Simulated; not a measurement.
# C4H5N: a few dozen steps of dynamics

Aim: follow C4H5N for 50 steps with a Nosé-Hoover thermostat (300 K) and see how far bonds stretch and how energy moves between motion and potential.

Computed with an electronic-structure code, Gaussian basis. Level: r2SCAN/6-31G*.

**1. The geometry**

The geometry comes from an earlier relaxation with PBE0-D4 in a triple-zeta def2 set; it is a stationary point, not always the lowest conformer.

SMILES `C/C=C/C#N`, 10 atoms, charge 0, spin multiplicity 1.

Atoms are counted from 1 here; the program's logs count them from 0.

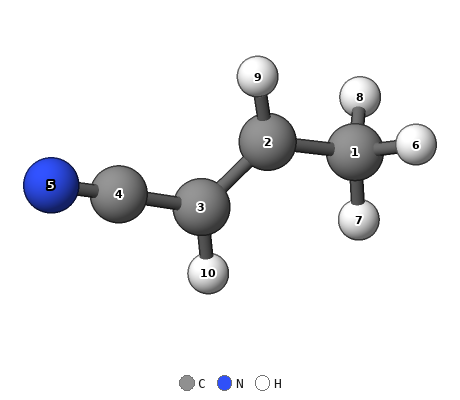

The structure; carbon grey, nitrogen blue, hydrogen white; atoms are numbered from 1 in the order of the file.

**2. The run**

in.yaml reads:

```yaml
crystal:
  periodic: [false, false, false]
  atoms:
    - {symbol: C, position_ang: [-0.595275, -1.313657, 0.534024]}
    - {symbol: C, position_ang: [-0.179579, 0.100495, 0.373715]}
    - {symbol: C, position_ang: [0.498587, 0.572211, -0.673076]}
    - {symbol: C, position_ang: [0.877417, 1.936798, -0.786870]}
    - {symbol: N, position_ang: [1.193588, 3.039548, -0.897437]}
    - {symbol: H, position_ang: [-1.683020, -1.384776, 0.631451]}
    - {symbol: H, position_ang: [-0.279869, -1.929072, -0.309448]}
    - {symbol: H, position_ang: [-0.173870, -1.735574, 1.451711]}
    - {symbol: H, position_ang: [-0.450514, 0.791247, 1.168018]}
    - {symbol: H, position_ang: [0.792525, -0.077230, -1.492098]}
basis:
  gaussian: {orbitals: "6-31G*"}
hamiltonian: {xc: {name: r2SCAN}}
md: {timestep: 1 fs, n_steps: 50, ensemble: nvt_nose_hoover, temperature: 300, initial_velocities: maxwell_boltzmann, seed: 990}
```

On the command line:

```bash
$ dft run in.yaml --threads 4 --pin off --events-out ev --progress --plain --max-ram 10444MiB
```

Standard output:

```text
Functional definition: r2SCAN
  name "r2SCAN"
  cite "Furness, Kaplan, Ning, Perdew & Sun, J. Phys. Chem. Lett. 11, 8208 (2020) doi:10.1021/acs.jpclett.0c02405"
  cite "Furness, Kaplan, Ning, Perdew & Sun, J. Phys. Chem. Lett. 11, 9248 (2020) doi:10.1021/acs.jpclett.0c03077"
  parent r2scan
  parameter k0 = 0.174
  parameter k1 = 0.065
  parameter a1 = 4.9479
  exchange = r2scan_x(k0 = k0, k1 = k1, a1 = a1)
  correlation = r2scan_c
1052 factors; their error is unknown
mean field evaluation 1: about -5707.9177 eV, gradient 5.5e1 eV
mean field evaluation 2: about -5699.4803 eV, gradient 8.0e1 eV
mean field evaluation 4: about -5714.8685 eV, gradient 3.3e0 eV
mean field evaluation 8: about -5714.9008 eV, gradient 2.3e-1 eV
mean field evaluation 16: about -5714.8300 eV, gradient 2.0e-4 eV
mean field -5714.82999996 eV, -210.0161288476 hartree, gradient 7.7e-6 eV, S^2 0.000000; 0 other end points of the search recorded, 0 dependent functions left out
the calculation of the forces begins
reference -5714.83000610 eV, -210.0161290734 hartree; 18, 18 occupied and 67, 67 virtual orbitals, 1052 factors
md step     0: t =     0.00 fs  T =   300.0 K  F+E_penalty+E_count = -5714.82999996 eV  E_kin = 0.310224 eV  conserved = -5714.51977596 eV  (30 SCF iters)
these checks for a lower state are left out or cut short: starts, cluster_reference, orbital_swaps, neighbouring_geometries, increment
1052 factors; their error is unknown
mean field -5714.78160929 eV, -210.0143505234 hartree, gradient 1.4e-5 eV, S^2 0.000000; 0 other end points of the search recorded, 0 dependent functions left out
the calculation of the forces begins
reference -5714.78161545 eV, -210.0143507496 hartree; 18, 18 occupied and 67, 67 virtual orbitals, 1052 factors
md step     1: t =     1.00 fs  T =   255.9 K  F+E_penalty+E_count = -5714.78160929 eV  E_kin = 0.264611 eV  conserved = -5714.51699924 eV  (33 SCF iters)
these checks for a lower state are left out or cut short: starts, cluster_reference, orbital_swaps, neighbouring_geometries, increment
1052 factors; their error is unknown
mean field evaluation 32: about -5714.7151 eV, gradient 2.6e-3 eV
mean field -5714.71512428 eV, -210.0119072444 hartree, gradient 1.4e-5 eV, S^2 0.000000; 0 other end points of the search recorded, 0 dependent functions left out
the calculation of the forces begins
reference -5714.71513045 eV, -210.0119074711 hartree; 18, 18 occupied and 67, 67 virtual orbitals, 1052 factors
md step     2: t =     2.00 fs  T =   195.1 K  F+E_penalty+E_count = -5714.71512428 eV  E_kin = 0.201773 eV  conserved = -5714.51335991 eV  (32 SCF iters)
[... from here on, the SCF cycles and remarks between the steps are left out ...]
md step     3: t =     3.00 fs  T =   165.4 K  F+E_penalty+E_count = -5714.68403520 eV  E_kin = 0.171055 eV  conserved = -5714.51300766 eV  (33 SCF iters)
md step     4: t =     4.00 fs  T =   173.0 K  F+E_penalty+E_count = -5714.69451979 eV  E_kin = 0.178895 eV  conserved = -5714.51568485 eV  (33 SCF iters)
md step     5: t =     5.00 fs  T =   183.1 K  F+E_penalty+E_count = -5714.70726701 eV  E_kin = 0.189360 eV  conserved = -5714.51801742 eV  (33 SCF iters)
md step     6: t =     6.00 fs  T =   163.7 K  F+E_penalty+E_count = -5714.68680016 eV  E_kin = 0.169304 eV  conserved = -5714.51767054 eV  (33 SCF iters)
md step     7: t =     7.00 fs  T =   120.2 K  F+E_penalty+E_count = -5714.63872799 eV  E_kin = 0.124251 eV  conserved = -5714.51471602 eV  (33 SCF iters)
md step     8: t =     8.00 fs  T =    92.2 K  F+E_penalty+E_count = -5714.60734203 eV  E_kin = 0.095384 eV  conserved = -5714.51225818 eV  (33 SCF iters)
md step     9: t =     9.00 fs  T =   111.0 K  F+E_penalty+E_count = -5714.62802314 eV  E_kin = 0.114771 eV  conserved = -5714.51362697 eV  (33 SCF iters)
md step    10: t =    10.00 fs  T =   159.0 K  F+E_penalty+E_count = -5714.68095206 eV  E_kin = 0.164370 eV  conserved = -5714.51707245 eV  (33 SCF iters)
md step    11: t =    11.00 fs  T =   191.8 K  F+E_penalty+E_count = -5714.71597312 eV  E_kin = 0.198315 eV  conserved = -5714.51831613 eV  (33 SCF iters)
md step    12: t =    12.00 fs  T =   191.5 K  F+E_penalty+E_count = -5714.71381815 eV  E_kin = 0.198056 eV  conserved = -5714.51661721 eV  (33 SCF iters)
md step    13: t =    13.00 fs  T =   178.1 K  F+E_penalty+E_count = -5714.69807504 eV  E_kin = 0.184120 eV  conserved = -5714.51501537 eV  (33 SCF iters)
md step    14: t =    14.00 fs  T =   172.3 K  F+E_penalty+E_count = -5714.69232883 eV  E_kin = 0.178129 eV  conserved = -5714.51546918 eV  (33 SCF iters)
md step    15: t =    15.00 fs  T =   170.5 K  F+E_penalty+E_count = -5714.69126981 eV  E_kin = 0.176272 eV  conserved = -5714.51648691 eV  (33 SCF iters)
md step    16: t =    16.00 fs  T =   159.5 K  F+E_penalty+E_count = -5714.67974660 eV  E_kin = 0.164959 eV  conserved = -5714.51650269 eV  (33 SCF iters)
md step    17: t =    17.00 fs  T =   139.2 K  F+E_penalty+E_count = -5714.65735602 eV  E_kin = 0.143985 eV  conserved = -5714.51530682 eV  (33 SCF iters)
md step    18: t =    18.00 fs  T =   126.7 K  F+E_penalty+E_count = -5714.64272622 eV  E_kin = 0.131010 eV  conserved = -5714.51386206 eV  (52 SCF iters)
md step    19: t =    19.00 fs  T =   139.6 K  F+E_penalty+E_count = -5714.65641714 eV  E_kin = 0.144318 eV  conserved = -5714.51447317 eV  (33 SCF iters)
md step    20: t =    20.00 fs  T =   167.6 K  F+E_penalty+E_count = -5714.68791121 eV  E_kin = 0.173281 eV  conserved = -5714.51728337 eV  (33 SCF iters)
md step    21: t =    21.00 fs  T =   174.5 K  F+E_penalty+E_count = -5714.69607302 eV  E_kin = 0.180398 eV  conserved = -5714.51865606 eV  (33 SCF iters)
md step    22: t =    22.00 fs  T =   142.9 K  F+E_penalty+E_count = -5714.66088012 eV  E_kin = 0.147733 eV  conserved = -5714.51644714 eV  (33 SCF iters)
md step    23: t =    23.00 fs  T =   101.1 K  F+E_penalty+E_count = -5714.61423682 eV  E_kin = 0.104586 eV  conserved = -5714.51320934 eV  (33 SCF iters)
md step    24: t =    24.00 fs  T =    91.2 K  F+E_penalty+E_count = -5714.60331614 eV  E_kin = 0.094328 eV  conserved = -5714.51276374 eV  (33 SCF iters)
md step    25: t =    25.00 fs  T =   120.5 K  F+E_penalty+E_count = -5714.63556850 eV  E_kin = 0.124570 eV  conserved = -5714.51503005 eV  (33 SCF iters)
md step    26: t =    26.00 fs  T =   159.3 K  F+E_penalty+E_count = -5714.67758824 eV  E_kin = 0.164725 eV  conserved = -5714.51725021 eV  (33 SCF iters)
md step    27: t =    27.00 fs  T =   176.4 K  F+E_penalty+E_count = -5714.69516847 eV  E_kin = 0.182389 eV  conserved = -5714.51760925 eV  (33 SCF iters)
md step    28: t =    28.00 fs  T =   167.1 K  F+E_penalty+E_count = -5714.68332223 eV  E_kin = 0.172835 eV  conserved = -5714.51578762 eV  (33 SCF iters)
md step    29: t =    29.00 fs  T =   156.9 K  F+E_penalty+E_count = -5714.67013419 eV  E_kin = 0.162243 eV  conserved = -5714.51365030 eV  (33 SCF iters)
md step    30: t =    30.00 fs  T =   172.9 K  F+E_penalty+E_count = -5714.68669195 eV  E_kin = 0.178821 eV  conserved = -5714.51411512 eV  (33 SCF iters)
md step    31: t =    31.00 fs  T =   209.2 K  F+E_penalty+E_count = -5714.72614642 eV  E_kin = 0.216328 eV  conserved = -5714.51664199 eV  (33 SCF iters)
md step    32: t =    32.00 fs  T =   234.1 K  F+E_penalty+E_count = -5714.75228355 eV  E_kin = 0.242065 eV  conserved = -5714.51773091 eV  (33 SCF iters)
md step    33: t =    33.00 fs  T =   233.0 K  F+E_penalty+E_count = -5714.74896686 eV  E_kin = 0.240912 eV  conserved = -5714.51630546 eV  (33 SCF iters)
md step    34: t =    34.00 fs  T =   222.0 K  F+E_penalty+E_count = -5714.73565338 eV  E_kin = 0.229549 eV  conserved = -5714.51508559 eV  (33 SCF iters)
md step    35: t =    35.00 fs  T =   215.9 K  F+E_penalty+E_count = -5714.72953146 eV  E_kin = 0.223280 eV  conserved = -5714.51595083 eV  (33 SCF iters)
md step    36: t =    36.00 fs  T =   205.3 K  F+E_penalty+E_count = -5714.71894993 eV  E_kin = 0.212295 eV  conserved = -5714.51705892 eV  (33 SCF iters)
md step    37: t =    37.00 fs  T =   175.9 K  F+E_penalty+E_count = -5714.68749887 eV  E_kin = 0.181934 eV  conserved = -5714.51662188 eV  (33 SCF iters)
md step    38: t =    38.00 fs  T =   133.7 K  F+E_penalty+E_count = -5714.64148022 eV  E_kin = 0.138306 eV  conserved = -5714.51477514 eV  (33 SCF iters)
md step    39: t =    39.00 fs  T =   105.0 K  F+E_penalty+E_count = -5714.60944964 eV  E_kin = 0.108590 eV  conserved = -5714.51289540 eV  (32 SCF iters)
md step    40: t =    40.00 fs  T =   114.3 K  F+E_penalty+E_count = -5714.61918900 eV  E_kin = 0.118242 eV  conserved = -5714.51339820 eV  (33 SCF iters)
md step    41: t =    41.00 fs  T =   152.8 K  F+E_penalty+E_count = -5714.66183201 eV  E_kin = 0.158014 eV  conserved = -5714.51679432 eV  (33 SCF iters)
md step    42: t =    42.00 fs  T =   176.2 K  F+E_penalty+E_count = -5714.68769792 eV  E_kin = 0.182218 eV  conserved = -5714.51912141 eV  (33 SCF iters)
md step    43: t =    43.00 fs  T =   155.9 K  F+E_penalty+E_count = -5714.66380677 eV  E_kin = 0.161179 eV  conserved = -5714.51695683 eV  (33 SCF iters)
md step    44: t =    44.00 fs  T =   119.4 K  F+E_penalty+E_count = -5714.62154933 eV  E_kin = 0.123421 eV  conserved = -5714.51304200 eV  (33 SCF iters)
md step    45: t =    45.00 fs  T =   115.9 K  F+E_penalty+E_count = -5714.61710998 eV  E_kin = 0.119900 eV  conserved = -5714.51264015 eV  (33 SCF iters)
md step    46: t =    46.00 fs  T =   152.6 K  F+E_penalty+E_count = -5714.65733572 eV  E_kin = 0.157770 eV  conserved = -5714.51560429 eV  (33 SCF iters)
md step    47: t =    47.00 fs  T =   191.0 K  F+E_penalty+E_count = -5714.69872308 eV  E_kin = 0.197494 eV  conserved = -5714.51806597 eV  (33 SCF iters)
md step    48: t =    48.00 fs  T =   195.5 K  F+E_penalty+E_count = -5714.70241899 eV  E_kin = 0.202161 eV  conserved = -5714.51801096 eV  (33 SCF iters)
md step    49: t =    49.00 fs  T =   164.8 K  F+E_penalty+E_count = -5714.66764240 eV  E_kin = 0.170448 eV  conserved = -5714.51581663 eV  (33 SCF iters)
these checks for a lower state are left out or cut short: starts, cluster_reference, orbital_swaps, neighbouring_geometries, increment
1052 factors; their error is unknown
mean field -5714.62670284 eV, -210.0086578163 hartree, gradient 1.8e-5 eV, S^2 0.000000; 0 other end points of the search recorded, 0 dependent functions left out
the calculation of the forces begins
reference -5714.62670897 eV, -210.0086580415 hartree; 18, 18 occupied and 67, 67 virtual orbitals, 1052 factors
1052 factors; their error is unknown
mean field evaluation 416: about -5714.6267 eV, gradient 1.1e-2 eV
mean field -5714.62670284 eV, -210.0086578163 hartree, gradient 1.8e-5 eV, S^2 0.000000; 1 other end points of the search recorded, 0 dependent functions left out
the calculation of the forces begins
reference -5714.62670897 eV, -210.0086580415 hartree; 18, 18 occupied and 67, 67 virtual orbitals, 1052 factors
md step    50: t =    50.00 fs  T =   128.1 K  F+E_penalty+E_count = -5714.62670284 eV  E_kin = 0.132453 eV  conserved = -5714.51359469 eV  (52 SCF iters)
Total energy: -5714.62670897 eV, -210.0086580415 hartree
Atom 0 at    -0.610333    -1.281742     0.570480 Å, force     0.833171    -0.735330    -1.229186 eV/Å
Atom 1 at    -0.196097     0.121079     0.319650 Å, force     0.720472    -0.154135     0.280555 eV/Å
Atom 2 at     0.537546     0.523893    -0.734161 Å, force    -0.397809     0.998010     1.015074 eV/Å
Atom 3 at     0.946965     1.893782    -0.748192 Å, force    -0.028413     2.118921    -1.097899 eV/Å
Atom 4 at     1.122175     3.065189    -0.863860 Å, force    -0.025222    -2.253850     0.440951 eV/Å
Atom 5 at    -1.662099    -1.339809     0.753095 Å, force    -0.955410    -0.109407     0.594277 eV/Å
Atom 6 at    -0.432285    -1.974670    -0.318331 Å, force     0.122043     0.870018     1.019855 eV/Å
Atom 7 at    -0.034931    -1.633650     1.447736 Å, force    -0.391825    -0.204455    -0.192981 eV/Å
Atom 8 at    -0.314697     0.838753     1.140833 Å, force    -0.255937    -0.170549    -0.152645 eV/Å
Atom 9 at     0.724923    -0.119604    -1.563456 Å, force     0.378930    -0.359222    -0.678001 eV/Å
Dipole moment:    -0.287315    -0.911009     0.211654 e Å
```

It took 39 s on 4 threads of Intel Xeon Platinum 8488C, shared host.

**3. The trajectory**

Every 4 steps, with energies from the start:

| time (fs) | T (K) | potential (meV) | conserved (meV) | C3–C4 (Å) |
| --- | --- | --- | --- | --- |
| 0.0 | 300 | 0.0 | 0.00 | 1.421 |
| 4.0 | 173 | 135.5 | 4.09 | 1.413 |
| 8.0 | 92 | 222.7 | 7.52 | 1.387 |
| 12.0 | 192 | 116.2 | 3.16 | 1.411 |
| 16.0 | 160 | 150.3 | 3.27 | 1.458 |
| 20.0 | 168 | 142.1 | 2.49 | 1.462 |
| 24.0 | 91 | 226.7 | 7.01 | 1.448 |
| 28.0 | 167 | 146.7 | 3.99 | 1.456 |
| 32.0 | 234 | 77.7 | 2.05 | 1.437 |
| 36.0 | 205 | 111.0 | 2.72 | 1.387 |
| 40.0 | 114 | 210.8 | 6.38 | 1.383 |
| 44.0 | 119 | 208.5 | 6.73 | 1.423 |
| 48.0 | 195 | 127.6 | 1.76 | 1.434 |

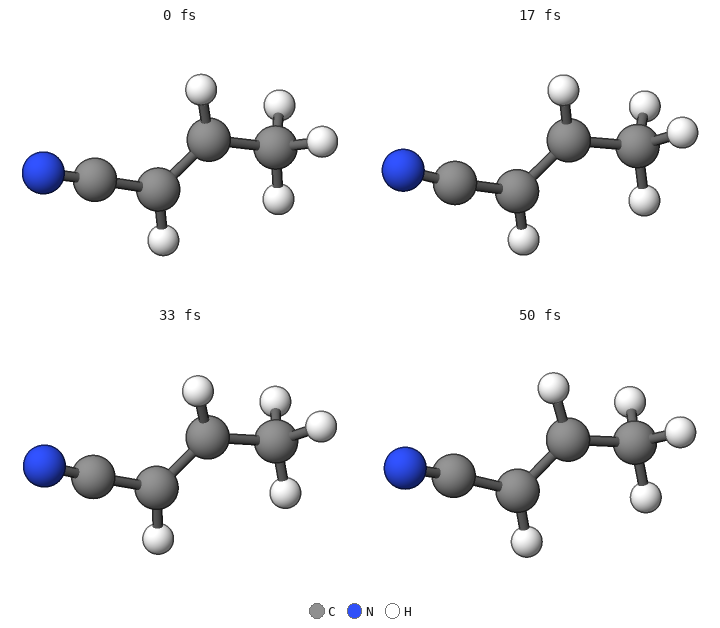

Four frames; sticks are those of the first frame.

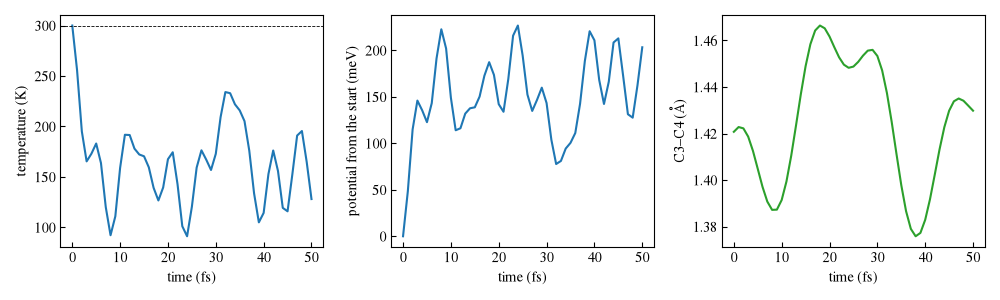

Temperature (the set value dashed), potential energy and the bond that swings most.

Positions (Å) and forces (eV/Å) at 50.0 fs:

```xyz
10

C    -0.610   -1.282    0.570    0.833   -0.735   -1.229
C    -0.196    0.121    0.320    0.720   -0.154    0.281
C     0.538    0.524   -0.734   -0.398    0.998    1.015
C     0.947    1.894   -0.748   -0.028    2.119   -1.098
N     1.122    3.065   -0.864   -0.025   -2.254    0.441
H    -1.662   -1.340    0.753   -0.955   -0.109    0.594
H    -0.432   -1.975   -0.318    0.122    0.870    1.020
H    -0.035   -1.634    1.448   -0.392   -0.204   -0.193
H    -0.315    0.839    1.141   -0.256   -0.171   -0.153
H     0.725   -0.120   -1.563    0.379   -0.359   -0.678
```

**4. Summary of results**

| quantity | value |
| --- | --- |
| length | 50 steps of 1.0 fs |
| temperature, first and last frame | 300, 128 K |
| temperature, second half | mean 167 K, from 105 to 234 K |
| swing of the potential | 227 meV |
| largest change of the conserved energy | 7.52 meV |
| range of C3–C4 | 1.376 to 1.466 Å |

**Reading.** The temperature starts at 300 K and ranges from 91 to 300 K; in so small a system it swings widely. The conserved energy moves by 7.52 meV, 3.3 % of the potential's swing. C3–C4 swings most, by 0.09 Å; no bond breaks. A run of 50 fs gives no averages.
